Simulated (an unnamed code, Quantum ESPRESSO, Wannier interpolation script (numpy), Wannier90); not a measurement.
## Turning the moments of AlFe

The moments of AlFe are set along different axes. Does the Hall vector follow them, and does its size change?

Method: PBE, plane waves, spinors with spin–orbit coupling; Wannier interpolation on the unnamed code's states.

## 1. The starting structure

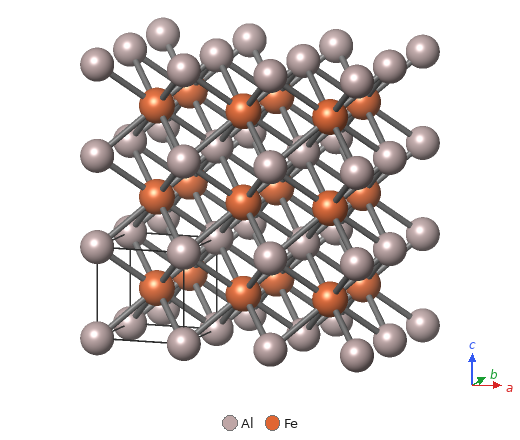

Start, viewed slightly off an axis; aluminium light grey, iron orange. 3×2×3 cells are drawn. Some periodic images of atoms are drawn too.

The cell is taken from the Crystallography Open Database. 

## 2. Self-consistent run, the unnamed code

Anomalous and spin Hall currents need spin–orbit coupling here, so the states are spinors from the start. The run fixes the density and the energy scale for the windows of the Wannier step. With the coupling on, the direction of the moments lowers the symmetry and decides which components may be finite. A path through the zone is solved too, as a test for the model.

Starting order: parallel moments, majority spin along (0.00, 0.00, 1.00).

The input, input.yaml:

```yaml
crystal:
  lattice:
    - [2.91, 0.0, 0.0]
    - [0.0, 2.91, 0.0]
    - [0.0, 0.0, 2.91]
  atoms:
    - { symbol: Al, position: [0.0, 0.0, 0.0] }
    - { symbol: Fe, position: [0.5, 0.5, 0.5], spin: 2.8, spin_axis: [0.0, 0.0, 1.0] }
kpoints:
  mp_grid: { grid: [7, 7, 7] }
  band_path:
    path:
      - [0.0, 0.0, 0.0]
      - [0.0, 0.5, 0.0]
      - [0.5, 0.5, 0.0]
      - [0.0, 0.0, 0.0]
      - [0.5, 0.5, 0.5]
      - [0.0, 0.5, 0.0]
    npoints: 15
scf:
  occupations: { method: fermi_dirac, width: 0.05 }
  n_extra_bands: 17
  max_iter: 120
hamiltonian:
  xc: pbe
  pseudopotentials: { kind: nc_fr }
magnetization:
  noncollinear: true
  spin_orbit: true
basis:
  ecutwfc: 980.0
output:
  write_bands: true
  eigenvalues: true
checkpoint:
  write: ck
```

On the command line:

```sh
dft run input.yaml --threads 2 --pin off --max-ram 6144MiB --backend cpu --events-out ev --progress --plain --runs-dir out
```

Numbers of over 12 decimals in the logs are rounded to 6 here.

The log of the run:

```text
Warning: basis.ecutwfc = 980 eV is below the records' recommended 1224.512381 eV, and the density's cutoff is lower with it unless basis.ecutrho_ratio is high enough to keep the records' density cutoff: compare with a run at a higher cutoff
scf.n_extra_bands = 17 over 19 filled bands (N_el = 19.0): the run solves 36 bands
Engine: dft, aarch64-unknown-linux-gnu
Pseudopotentials: kind: nc_fr
[...]
k-point 0: bands = [... 15 lower, 13.0088, 13.0378, 14.0124, 14.0431, 14.0736, 19.5074, 19.5124, 19.6170, ... 13 higher]
  k-point 1: bands = [... 15 lower, 12.8401, 13.0296, 13.7740, 13.8344, 14.0671, 17.3332, 17.4788, 20.0775, ... 13 higher]
  k-point 2: bands = [... 15 lower, 12.4536, 13.0725, 13.3236, 13.3868, 14.1196, 15.0110, 15.4827, 21.4482, ... 13 higher]
  k-point 39: bands = [... 15 lower, 13.4900, 14.1992, 14.2167, 14.7552, 15.0205, 16.4365, 16.4632, 16.6591, ... 13 higher]
[key lines of the parts left out:]
SCF converged after 24 iterations
Magnetization: |M| = 0.8165 μB,  M = (-0.0000, +0.0000, +0.8165) μB
Free energy (F): -3473.638993 eV
Fermi energy:    13.595401 eV
```

The job ended after 41 s (2 threads of Arm Neoverse V1, shared host; peak memory 0.45 GiB; 80 s of CPU time).

Numbers from this step:

* Fermi energy: 13.60 eV
* magnetization: 0.8165 μB

The largest moment ends at 0.84 μB, far under the largest typed one.

The cutoff lies under the one recommended for these potentials, to save time; total energies need not be converged at it.

## 3. The Wannier set

Hall sums need up to millions of k-points, far too many to solve directly. Wannier functions carry the Hamiltonian from a coarse mesh to any point. States in the frozen window are kept exactly on the mesh, and the wide outer window gives the s and p orbitals states to project on.

Trial orbitals: Al 3s, Al 3p, Fe 4s, Fe 4p and Fe 3d (26 spinor functions). The windows are counted from the Fermi energy of the run before: outer to 46.6 eV above it, frozen to 3.0 eV.

input.yaml, the sections that differ from step 2:

```yaml
kpoints:
  mp_grid: { grid: [7, 7, 7] }
checkpoint:
  read: ck
  post_process_only: true
output:
  wannier:
    kmesh: [5, 5, 5]
    projections:
      - { species: Al, l: s, shell: 3 }
      - { species: Al, l: p, shell: 3 }
      - { species: Fe, l: s, shell: 4 }
      - { species: Fe, l: p, shell: 4 }
      - { species: Fe, l: d, shell: 3 }
    seedname: w
    disentanglement:
      window: [3.08, 60.23]
      frozen_window: [3.08, 16.6]
      conv_tol: 1.0e-07
      mix: 0.5
    minimise: true
    conv_tol: 1.0e-05
    max_iter: 1500
    write_tb: true
    ahc: { kmesh: [15, 15, 15], sigma_tolerance_s_per_cm: 10.0 }
# crystal, scf, hamiltonian, magnetization, basis: as in step 2
```

The log of the run:

```text
[...]
Fe: the file doesn't list 4p, so it is added from the neutral free atom
[...]
Crystal: 2 atoms, lattice volume = 24.642 Å³
Basis set: ecut = 980 eV, 1743 PW (Γ)
Bands: 36, of which v1, the nominal top of the filled ones, is band 19 counted from 1 (18 counted from 0)
Symmetry: 8 space group operations + 8 with time reversal
[...]
k-points: 40 of 343 (time reversal used)
[...]
k-point 2: bands = [... 15 lower, 12.4536, 13.0725, 13.3236, 13.3868, 14.1196, 15.0110, 15.4827, 21.4482, ... 13 higher]
  k-point 39: bands = [... 15 lower, 13.4900, 14.1992, 14.2167, 14.7552, 15.0205, 16.4365, 16.4632, 16.6591, ... 13 higher]
Wannier search: line search 1 of at most 1500: gauge-dependent spread (as the search counts it) 11.7681810 Å², largest recent change 5.7e0 Å² and fall left 4.9e-2 Å² against conv_tol 1.0e-5 Å², 0 stops escaped
[key lines of the parts left out:]
Magnetization: |M| = 0.8165 μB,  M = (-0.0000, -0.0000, +0.8165) μB
Free energy (F): -3473.638993 eV
Fermi energy:    13.595401 eV
```

The job ended after 2.4 min (2 threads; peak memory 0.97 GiB).

Numbers from this step:

| Quantity | Value |
| --- | --- |
| gauge-invariant spread | 17.53 Å² |
| total spread | 22.96 Å² |
| line searches of the spread | 40 |
| subspace iterations | 109 |
| mean miss of frozen states between mesh points | 0.01300 eV |

The run warns that some states missed the solver's threshold; the test on the path below shows whether that reached the model.

## 4. Sums over the zone

The Berry curvature peaks sharply where spin–orbit coupling splits states near the Fermi energy, so the sum is repeated on finer meshes, and a temperature smooths the occupation step.

A script picks the subspace from the projections, lowers the spread by a short descent, and takes spin and orbital operators from the orthonormalised projections. Pairs of states closer than 0.02 eV are damped in the spin and orbital sums (the key broadening serves the optics alone). Meshes are rounded to multiples of the Wannier mesh, and the results are averaged over the point group, which imposes its zeros and equalities. The tops of the windows are set anew from the energies on the Wannier mesh. The key l_leaves_out drops the listed p shells from the orbital operator. Vectors are given as (σ_yz, σ_zx, σ_xy). The axis is that of the majority spin, which the programs print as a positive magnetization (up less down electrons); the magnetic moment of electrons points against their spin, so papers that count along it give the other sign.

The input, berry.in:

```
seed = w
model = projections
fermi_energy = 13.59540
temperature = 200
threads = 2
electrons = 11
moments = -0.000 0.000 -0.027  -0.000 0.000 0.840
meshes = 25 25 25  60 60 60  85 85 85
reduce_mesh = true
outer_window = 3.08 56.17
frozen_window = 3.08 16.60
subspace_iterations = 15
spread_steps = 150
start = atomic
l_leaves_out = 4  # p shells of the metals
broadening = 0.2
plane = -0.0 -0.5 -0.5  0 1 0  0 0 1
plane_points = 61
node_window = 0.2
node_mesh = 14
tight_binding_limit = true
bands_file = bands.tsv
path = 0 0 0  0 0.5 0  0.5 0.5 0  0 0 0  0.5 0.5 0.5  0 0.5 0
check_window = 1.5
```

On the command line:

```sh
python berry.py berry.in
```

The log of the run:

```text
Wannier interpolation of Berry-phase quantities

 bands 74, functions 26, k-points 125 (5 5 5), neighbours 6
 states in the outer window: 54 to 65; frozen: 12 to 14
 subspace: Omega_I = 17.6636 A^2 after 15 iterations; least singular value of the projections 1.01e-01; spread descent 45 steps; share on the trial orbitals 0.9853
 total spread 29.2508 A^2
   n      centre (A)                     spread (A^2)
   1    0.0000    0.0000    0.0000     1.2445
   2    0.0000    0.0000    0.0000     1.2515
   3    0.0000    0.0000    0.0000     1.3449
   4    0.0000    0.0000    0.0000     1.3313
   5    0.0000    0.0000    0.0000     1.3450
   6    0.0000    0.0000    0.0000     1.3315
[...]
sums are averaged over 16 operations of the point group (8 with time reversal)
 Fermi level of the model for 11 electrons at 200 K: 13.5718 eV (-24 meV from the typed one)

 bands on the path within 1.5 eV of the Fermi level: miss against the run's own, r.m.s. 25.8 meV, largest 153 meV (1020 levels)
 model ready after 17 s

 anomalous Hall conductivity at the Fermi level (S/cm)
   mesh            T = 0: yz          zx          xy    |  T: yz          zx          xy       seconds   points summed
   25   25   25          0.0         0.0       347.3  |         0.0         0.0       298.3      11.0     15625
   60   60   60          0.0         0.0       468.2  |         0.0         0.0       278.3      17.1     24500
   85   85   85          0.0         0.0       191.6  |         0.0         0.0       259.6      35.2     50625
 mesh 25 25 25: spin Hall z:xy x:yz y:zx      59.7     405.8     363.6; orbital    1518.7    2021.3    2057.8; Nernst   0.000   0.000  -2.528
 mesh 60 60 60: spin Hall z:xy x:yz y:zx     122.3     283.6     264.0; orbital    1592.0    1815.7    1844.7; Nernst   0.000   0.000  -2.065
 mesh 85 85 85: spin Hall z:xy x:yz y:zx     117.5     310.7     289.2; orbital    1608.8    1840.9    1863.8; Nernst   0.000   0.000  -1.698
 without the off-diagonal position elements, mesh 60 60 60, at T:         0.0         0.0       281.1
 largest part removed by the averaging on the shifted mesh 25 25 25 (noise of model and mesh): ahc 40, shc 178, ohc 470

 at the Fermi level, T = 200 K: states below 11.000, density of states 2.328 /eV a cell
 anomalous Nernst conductivity yz zx xy (A/(m K)):     0.000     0.000    -1.698
 plasma energies xx yy zz (eV):    5.168    5.168    5.170
 spin moment of the model (muB):    0.000    0.000    0.805
 orbital moment about the atoms (muB):   0.0000   0.0000   0.0536
 spin Hall conductivity ((hbar/e) S/cm); rows current, columns field
   x         0.0        0.0        0.0
             0.0        0.0      310.7
             0.0     -289.2        0.0
   y         0.0        0.0     -310.7
             0.0        0.0        0.0
           289.2        0.0        0.0
   z         0.0      117.5        0.0
          -117.5        0.0        0.0
             0.0        0.0        0.0
 orbital (atom-centred) Hall conductivity ((hbar/e) S/cm); rows current, columns field
   x         0.0        0.0        0.0
             0.0        0.0     1840.9
             0.0    -1863.8        0.0
   y         0.0        0.0    -1840.9
             0.0        0.0        0.0
          1863.8        0.0        0.0
   z         0.0     1608.8        0.0
         -1608.8        0.0        0.0
             0.0        0.0        0.0
[...]
curvature map on 61 x 61 points: largest |Omega| x y z (A^2)        0.0       10.8       10.4

 touching points of neighbouring bands within 0.2 eV: 40 found (6 s; the search isn't exhaustive)
    k (fractional)              lower band  E-EF (eV)  Chern number
  -0.5000  -0.5000  -0.4950        7       0.129 line or unresolved
   0.4518   0.0816   0.5000       11      -0.120 line or unresolved
   0.0816   0.4518   0.5000       11      -0.120 line or unresolved
   0.3677   0.5000   0.3678        9       0.109 line or unresolved
   0.5000   0.3677   0.3678        9       0.109 line or unresolved
  -0.1861   0.0116   0.0000       10       0.098 line or unresolved
   0.0116  -0.1861   0.0000       10       0.098 line or unresolved
   0.0121   0.2404   0.0000       10      -0.077 line or unresolved
   0.2404   0.0121   0.0000       10      -0.077 line or unresolved
  -0.4988  -0.4988  -0.1323       11       0.126 line or unresolved
  -0.4754   0.3660   0.5000        8       0.128 line or unresolved
   0.3660  -0.4754   0.5000        8       0.128 line or unresolved
   0.3638   0.3638  -0.4190       10       0.087       -1
   0.5000   0.5000   0.3679        8       0.148 line or unresolved
   0.1704   0.1704   0.1716       11      -0.124 line or unresolved
   0.5000   0.5000   0.4950        7       0.129 line or unresolved
  -0.1704  -0.1704  -0.1716       11      -0.124 line or unresolved
   0.3662  -0.3662   0.3695       11       0.086       -1
  -0.3662   0.3662   0.3695       11       0.086       -1
  -0.3638  -0.3638  -0.4190       10       0.087       -1
   0.2460  -0.0123   0.0000       10      -0.095 line or unresolved
  -0.0123   0.2460   0.0000       10      -0.095 line or unresolved
  -0.3434  -0.4168   0.5000        8      -0.121 line or unresolved
  -0.4168  -0.3434   0.5000        8      -0.121 line or unresolved
   0.3662   0.3662   0.3695       11       0.086       -1
  -0.3662  -0.3662  -0.3695       11       0.086       +1
   0.4703  -0.3652   0.5000        8       0.118 line or unresolved
  -0.3652   0.4703   0.5000        8       0.118 line or unresolved
   0.0133   0.2631   0.0000       10      -0.149 line or unresolved
   0.2631   0.0133   0.0000       10      -0.149 line or unresolved
   0.2344   0.1507  -0.5000       11      -0.093 line or unresolved
   0.1507   0.2344  -0.5000       11      -0.093 line or unresolved
  -0.5000  -0.5000  -0.3679        8       0.148 line or unresolved
   0.3743   0.3743   0.3708       10       0.109       +1
  -0.1322  -0.2642  -0.5000       11      -0.105 line or unresolved
  -0.2642  -0.1322  -0.5000       11      -0.105 line or unresolved
  -0.1778  -0.0118   0.0000       10       0.124 line or unresolved
  -0.0118  -0.1778   0.0000       10       0.124 line or unresolved
   0.1704  -0.1704   0.1716       11      -0.124 line or unresolved
  -0.1704   0.1704   0.1716       11      -0.124 line or unresolved

 done after 101 s
```

The job ended after 1.7 min (2 threads; peak memory 0.38 GiB; 3.1 min of CPU time).

Counting electrons on the dense mesh moves the Fermi energy by -24 meV from the typed one; the mesh and smearing of the self-consistent run and the miss of the model all enter. All sums of the script use the moved value.

The model follows the run's bands within 1.5 eV of the Fermi energy to 26 meV r.m.s. and 153 meV at worst, inside the 50 and 400 meV that were set as limits.

On the meshes from coarse to fine the Hall conductivity along the spin axis at 200 K reads 298, 278 and 260 S/cm. The last step changes it by about 7 %, in the same direction as the step before and not much less, so it is still drifting.

On the meshes from coarse to fine the spin Hall component z:xy at 200 K reads 60, 122 and 118 (hbar/e) S/cm. The last step changes it by about 4 %.

T = 200 K, mesh [85, 85, 85]. Anomalous Hall conductivity, xy against shift of the Fermi energy, zero at the neutral filling:

```
shift of the Fermi energy (eV)  anomalous Hall conductivity, xy (S/cm)
                          -1.4                                     731
                          -1.2                                     606
                          -1.0                                     552
                          -0.8                                    -526
                          -0.6                                   -1360
                          -0.4                                    -969
                          -0.2                                    -504
                           0.0                                     260
                           0.2                                     475
                           0.4                                     282
                           0.6                                     114
                           0.8                                     0.8
                           1.0                                   -63.6
                           1.2                                   -45.7
                           1.4                                   -56.7
```

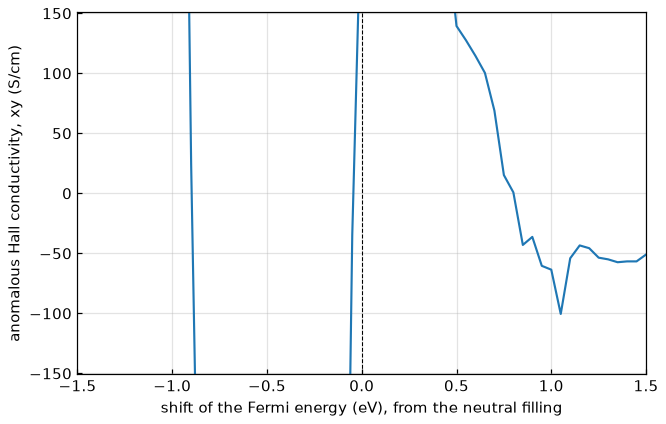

Anomalous Hall conductivity, xy against shift of the Fermi energy.

T = 200 K, mesh [85, 85, 85]. Table of spin Hall conductivity, z:xy by shift of the Fermi energy, zero at the neutral filling:

```
shift of the Fermi energy (eV)  spin Hall conductivity, z:xy ((hbar/e) S/cm)
                         -1.50                                          -224
                         -1.25                                          -787
                         -1.00                                          -399
                         -0.75                                          71.8
                         -0.50                                          -577
                         -0.25                                          -220
                          0.00                                           118
                          0.25                                           200
                          0.50                                          86.3
                          0.75                                          84.6
                          1.00                                           117
                          1.25                                          67.8
                          1.50                                          45.8
```

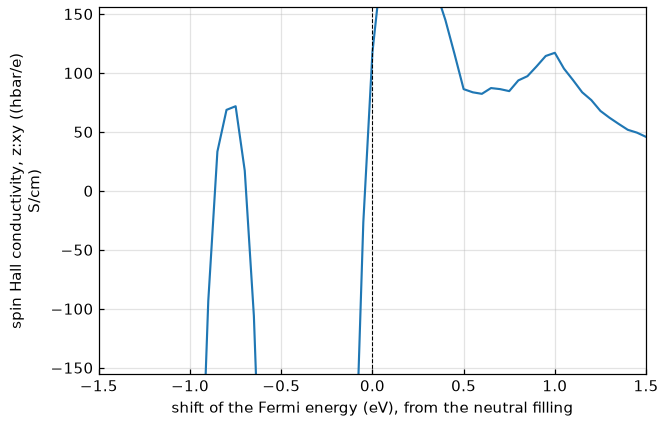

Spin Hall conductivity, z:xy, plotted against shift of the Fermi energy.

## 5. Self-consistent run, the unnamed code

The moments are set along another axis, and the chain is run anew.

Starting order: parallel moments, majority spin along (0.58, 0.58, 0.58).

input.yaml, the sections that differ from step 3:

```yaml
crystal:
  lattice:
    - [2.91, 0.0, 0.0]
    - [0.0, 2.91, 0.0]
    - [0.0, 0.0, 2.91]
  atoms:
    - { symbol: Al, position: [0.0, 0.0, 0.0] }
    - { symbol: Fe, position: [0.5, 0.5, 0.5], spin: 2.8, spin_axis: [0.57735027, 0.57735027, 0.57735027] }
kpoints:
  mp_grid: { grid: [7, 7, 7] }
  band_path:
    path:
      - [0.0, 0.0, 0.0]
      - [0.0, 0.5, 0.0]
      - [0.5, 0.5, 0.0]
      - [0.0, 0.0, 0.0]
      - [0.5, 0.5, 0.5]
      - [0.0, 0.5, 0.0]
    npoints: 15
output:
  write_bands: true
  eigenvalues: true
checkpoint:
  write: ck
# scf, hamiltonian, magnetization, basis: as in step 3
```

On the command line:

```sh
dft run input.yaml --threads 2 --pin off --max-ram 6144MiB --backend cpu --events-out ev --progress --plain --runs-dir out
```

The log of the run:

```text
[...]
Crystal: 2 atoms, lattice volume = 24.642 Å³
Basis set: ecut = 980 eV, 1743 PW (Γ)
Bands: 36, of which v1, the nominal top of the filled ones, is band 19 counted from 1 (18 counted from 0)
Symmetry: 6 space group operations + 6 with time reversal
[...]
k-points: 44 of 343 (time reversal used)
[...]
k-point 0: bands = [... 15 lower, 13.0080, 13.0383, 14.0120, 14.0437, 14.0733, 19.5074, 19.5124, 19.6171, ... 13 higher]
  k-point 1: bands = [... 15 lower, 12.8266, 13.0320, 13.7855, 13.8205, 14.0694, 17.3331, 17.4789, 20.0806, ... 13 higher]
  k-point 2: bands = [... 15 lower, 12.4408, 13.0740, 13.3363, 13.3730, 14.1205, 15.0105, 15.4832, 21.4559, ... 13 higher]
  k-point 43: bands = [... 15 lower, 13.4874, 14.2030, 14.2131, 14.7550, 15.0207, 16.4418, 16.4571, 16.6644, ... 13 higher]
[key lines of the parts left out:]
SCF converged after 24 iterations
Magnetization: |M| = 0.8165 μB,  M = (+0.4714, +0.4714, +0.4714) μB
Free energy (F): -3473.638993 eV
Fermi energy:    13.595375 eV
```

The job ended after 44 s (2 threads; peak memory 0.45 GiB).

This step gave:

| Quantity | Value |
| --- | --- |
| Fermi energy | 13.60 eV |
| magnetization | 0.8165 μB |

The largest moment ends at 0.84 μB, far under the largest typed one.

(Continued in part 2 of 2.)

[Logs and program files are shortened in this print: banners, set-up blocks, solver, clock and traceback lines can be left out without a mark of their own.]

[Logs are printed without paths, hosts, clocks, repeated set-up lines and the standing remarks that a program may print on its own settings, such as how far it seeks lower states.]

[Hosts, paths, dates, database ids (printed as entryN), source tags and the programs' standing remarks are cut or masked in the printed files.]

[Where a cell is said to come from a database of computed structures, the database is the Materials Project.]

[Lattice constants of own cells that a recipe calls measured were typed without a cited source.]

[This study's Quantum ESPRESSO runs used version 7.5.]
